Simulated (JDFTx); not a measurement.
**Os: band-structure run**

System: Os (2 atoms in the cell).
Method: Kohn-Sham DFT of a periodic cell, PBE, spin-orbit coupling, PseudoDojo-FR-PBE-0.4-standard, no spin polarisation (JDFTx 1.7.0 (patched build)).

The structure derives from an entry of the Crystallography Open Database.

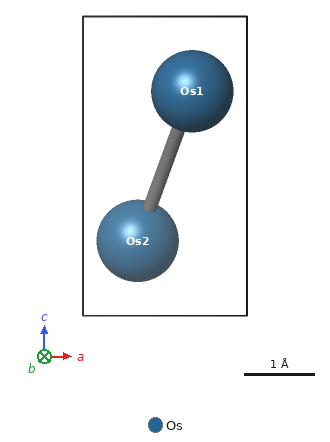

**Figure 1.** The structure (ball-and-stick view of the cell of the calculation, along the b axis; atoms are numbered from 1 in the order of the input). An atom can appear more than once, as a periodic image.

**Input**
```
lattice \
    5.1667001973    -2.5833500987     0.0000000000 \
    0.0000000000     4.4744936247     0.0000000000 \
    0.0000000000     0.0000000000     8.1630499405
coords-type Cartesian
ion Os     2.5833500989     1.4914978747     6.1222874554 1
ion Os    -0.0000000003     2.9829957499     2.0407624851 1

ion-species pseudo/Os.upf
elec-cutoff 37 296
elec-ex-corr gga-PBE
elec-smearing Fermi 0.0018374661
elec-n-bands 47
spintype spin-orbit
electronic-minimize nIterations 30 energyDiffThreshold 1e-06
davidson-band-ratio 1.3
forces-output-coords Cartesian
include path.kpoints
symmetries none
fix-electron-density run.$VAR

dump-name bands.$VAR
dump End Ecomponents EigStats BandEigs Kpoints Forces
```

**File path.kpoints**
```
kpoint +0.0000000000 +0.0000000000 +0.0000000000 0.020000000000
kpoint +0.0833333333 +0.0000000000 +0.0000000000 0.020000000000
kpoint +0.1666666667 +0.0000000000 +0.0000000000 0.020000000000
kpoint +0.2500000000 +0.0000000000 +0.0000000000 0.020000000000
kpoint +0.3333333333 +0.0000000000 +0.0000000000 0.020000000000
kpoint +0.4166666667 +0.0000000000 +0.0000000000 0.020000000000
kpoint +0.5000000000 +0.0000000000 +0.0000000000 0.020000000000
kpoint +0.4444444444 +0.1111111111 +0.0000000000 0.020000000000
kpoint +0.3888888889 +0.2222222222 +0.0000000000 0.020000000000
kpoint +0.3333333333 +0.3333333333 +0.0000000000 0.020000000000
kpoint +0.2916666667 +0.2916666667 +0.0000000000 0.020000000000
kpoint +0.2500000000 +0.2500000000 +0.0000000000 0.020000000000
kpoint +0.2083333333 +0.2083333333 +0.0000000000 0.020000000000
kpoint +0.1666666667 +0.1666666667 +0.0000000000 0.020000000000
kpoint +0.1250000000 +0.1250000000 +0.0000000000 0.020000000000
kpoint +0.0833333333 +0.0833333333 +0.0000000000 0.020000000000
kpoint +0.0416666667 +0.0416666667 +0.0000000000 0.020000000000
kpoint +0.0000000000 +0.0000000000 +0.0000000000 0.020000000000
kpoint +0.0000000000 +0.0000000000 +0.1666666667 0.020000000000
kpoint +0.0000000000 +0.0000000000 +0.3333333333 0.020000000000
kpoint +0.0000000000 +0.0000000000 +0.5000000000 0.020000000000
kpoint +0.0714285714 +0.0000000000 +0.5000000000 0.020000000000
kpoint +0.1428571429 +0.0000000000 +0.5000000000 0.020000000000
kpoint +0.2142857143 +0.0000000000 +0.5000000000 0.020000000000
kpoint +0.2857142857 +0.0000000000 +0.5000000000 0.020000000000
kpoint +0.3571428571 +0.0000000000 +0.5000000000 0.020000000000
kpoint +0.4285714286 +0.0000000000 +0.5000000000 0.020000000000
kpoint +0.5000000000 +0.0000000000 +0.5000000000 0.020000000000
kpoint +0.4583333333 +0.0833333333 +0.5000000000 0.020000000000
kpoint +0.4166666667 +0.1666666667 +0.5000000000 0.020000000000
kpoint +0.3750000000 +0.2500000000 +0.5000000000 0.020000000000
kpoint +0.3333333333 +0.3333333333 +0.5000000000 0.020000000000
kpoint +0.2962962963 +0.2962962963 +0.5000000000 0.020000000000
kpoint +0.2592592593 +0.2592592593 +0.5000000000 0.020000000000
kpoint +0.2222222222 +0.2222222222 +0.5000000000 0.020000000000
kpoint +0.1851851852 +0.1851851852 +0.5000000000 0.020000000000
kpoint +0.1481481481 +0.1481481481 +0.5000000000 0.020000000000
kpoint +0.1111111111 +0.1111111111 +0.5000000000 0.020000000000
kpoint +0.0740740741 +0.0740740741 +0.5000000000 0.020000000000
kpoint +0.0370370370 +0.0370370370 +0.5000000000 0.020000000000
kpoint +0.0000000000 +0.0000000000 +0.5000000000 0.020000000000
kpoint +0.5000000000 +0.0000000000 +0.5000000000 0.020000000000
kpoint +0.5000000000 +0.0000000000 +0.3333333333 0.020000000000
kpoint +0.5000000000 +0.0000000000 +0.1666666667 0.020000000000
kpoint +0.5000000000 +0.0000000000 +0.0000000000 0.020000000000
kpoint +0.3333333333 +0.3333333333 +0.0000000000 0.020000000000
kpoint +0.3333333333 +0.3333333333 +0.1250000000 0.020000000000
kpoint +0.3333333333 +0.3333333333 +0.2500000000 0.020000000000
kpoint +0.3333333333 +0.3333333333 +0.3750000000 0.020000000000
kpoint +0.3333333333 +0.3333333333 +0.5000000000 0.020000000000
```

Run on 1 thread of Intel Xeon @ 2.90GHz (Ice Lake), 32 GiB of memory available, shared host.

Launched with:
```bash
jdftx -c 1 -i bands.in -o bands.out
```

**Log**
```
*************** JDFTx 1.7.0 (patched build) ***************

Input parsed successfully to the following command list (including defaults):
[... the input with its defaults ...]

---------- Initializing the Grid ----------
R =
[       5.1667     -2.58335            0  ]
[            0      4.47449            0  ]
[            0            0      8.16305  ]
unit cell volume = 188.716
G =
[    1.21609   0.702111         -0  ]
[          0    1.40422          0  ]
[          0         -0   0.769711  ]
Minimum fftbox size, Smin = [  44  44  64  ]
Chosen fftbox size, S = [  48  48  64  ]

---------- Initializing tighter grid for wavefunction operations ----------
R =
[       5.1667     -2.58335            0  ]
[            0      4.47449            0  ]
[            0            0      8.16305  ]
unit cell volume = 188.716
G =
[    1.21609   0.702111         -0  ]
[          0    1.40422          0  ]
[          0         -0   0.769711  ]
Minimum fftbox size, Smin = [  32  32  48  ]
Chosen fftbox size, S = [  32  32  48  ]

---------- Exchange Correlation functional ----------
Initalized PBE GGA exchange.
Initalized PBE GGA correlation.

---------- Setting up pseudopotentials ----------
Width of ionic core gaussian charges (only for fluid interactions / plotting) set to 0

Reading pseudopotential file 'pseudo/Os.upf':
  'Os' pseudopotential, 'PBE' functional
  Generated using ONCVPSP code by D. R. Hamann
  16 valence electrons, 6 orbitals, 14 projectors, 1001 radial grid points, with lMax = 3
    5S    l: 0   occupation:  2.0   eigenvalue: -3.356515
    5P    l: 1   occupation:  4.0   eigenvalue: -1.744199
    5P    l: 1   occupation:  2.0   eigenvalue: -2.193776
    5D    l: 2   occupation:  3.6   eigenvalue: -0.215116
    5D    l: 2   occupation:  2.4   eigenvalue: -0.253599
    6S    l: 0   occupation:  2.0   eigenvalue: -0.226152
  Core radius for overlap checks: 2.19 bohrs.

Initialized 1 species with 2 total atoms.

Folded 50 k-points by 1x1x1 to 50 k-points.

---------- Setting up k-points, bands, fillings ----------
No reducable k-points.
Computing the number of bands and number of electrons
Calculating initial fillings.
nElectrons:  32.000000   nBands: 47   nStates: 50

----- Setting up reduced wavefunction bases (one per k-point) -----
average nbasis = 2029.360 , ideal nbasis = 2028.646

---------- Setting up ewald sum ----------
Optimum gaussian width for ewald sums = 2.038645 bohr.
Real space sum over 1521 unit cells with max indices [  6  6  4  ]
Reciprocal space sum over 2057 terms with max indices [  5  5  8  ]

---------- Allocating electronic variables ----------
Reading n from file 'run.n' ... done
Initializing wave functions:  linear combination of atomic orbitals
Note: number of bands (47) exceeds available atomic orbitals (40)

----------- Band structure minimization -------------
Minimization will be done independently for each quantum number.

---- Minimization of quantum number:     0  [ +0.0000000 +0.0000000 +0.0000000 ]  0.020000000 ----
BandDavidson: Iter:   0  Eband: +0.313565873478398
BandDavidson: Iter:   1  Eband: +0.277468258580976  dEband: -3.609761e-02
BandDavidson: Iter:   2  Eband: +0.268391334795634  dEband: -9.076924e-03
BandDavidson: Iter:   3  Eband: +0.266981310610521  dEband: -1.410024e-03
[... 548 lines of inner loops ...]
BandDavidson: Iter:   5  Eband: +0.276859716476892  dEband: -2.757717e-06
BandDavidson: Iter:   6  Eband: +0.276859304825367  dEband: -4.116515e-07
BandDavidson: Converged (dEband<1.000000e-06)
	FillingsUpdate:  mu: +0.960688888  nElectrons: 32.000000
WARNING: these k-points are no uniform mesh, so that mu and the fillings of partly filled bands are only those of these points: take mu from the calculation that made the density or potential.

Dumping 'bands.eigStats' ...
	eMin: -2.211629 at state 17 ( [ +0.000000 +0.000000 +0.000000 ] spin 0 )
	HOMO: +0.958464 at state 41 ( [ +0.500000 +0.000000 +0.500000 ] spin 0 )
	mu  : +0.960689
	LUMO: +0.960730 at state 3 ( [ +0.250000 +0.000000 +0.000000 ] spin 0 )
	eMax: +1.642223 at state 19 ( [ +0.000000 +0.000000 +0.333333 ] spin 0 )
	HOMO-LUMO gap: +0.002266
	Optical gap  : +0.006190 at state 28 ( [ +0.458333 +0.083333 +0.500000 ] spin 0 )
Done!
```

**Summary**

| quantity | value |
| --- | --- |
| outcome | converged |
| space group (tolerance 0.01 Å) | P6₃/mmc (194) |
| electrons treated | 32 |
| gap on the band path | 0.00 eV |
| wall time | 49 s |
| peak memory | 0.23 GiB |
